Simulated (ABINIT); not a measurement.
# Bands of ScHO₂ along high-symmetry lines

ScHO₂ (space group R3̄m, No. 166), with a = 3.233 Å and c = 13.593 Å. These bands were computed with PBEsol in ABINIT (a plane-wave cutoff of 980 eV). Dots are the computed points. Zero is the top of the valence band.

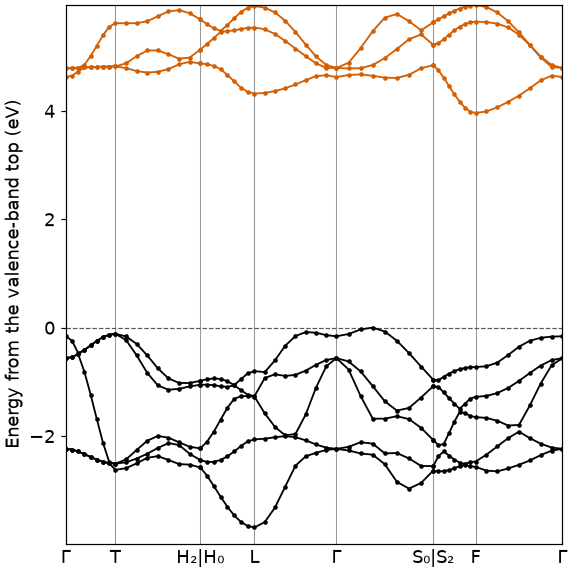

## Exercises

1. Where on the path does the valence band peak?
2. Where is the bottom of the conduction band?
3. Is the gap on this path direct, and how large is it?

## Answers

1. Between Γ and S₀ (about 37 % of the way from Γ).
2. At F.
3. Indirect, 3.96 eV; the smallest vertical gap is 4.63 eV.

PBEsol as a rule gives too small a gap, so the measured one is probably larger. The run says nothing on whether this crystal structure is the stable one.

Measured cost of this study's runs, whether or not they are used above (ABINIT, PBEsol, ScHO2, 4 atoms, cutoff 36 Ha), all on 8 MPI ranks of Arm Neoverse V2, shared host:

| run | k-mesh | wall time |
| --- | --- | --- |
| SCF | 8×8×8 | 26 s |
| bands | – | 11 s |

Each time is that of one step. Some steps read the files of earlier runs, which need not all be listed here.
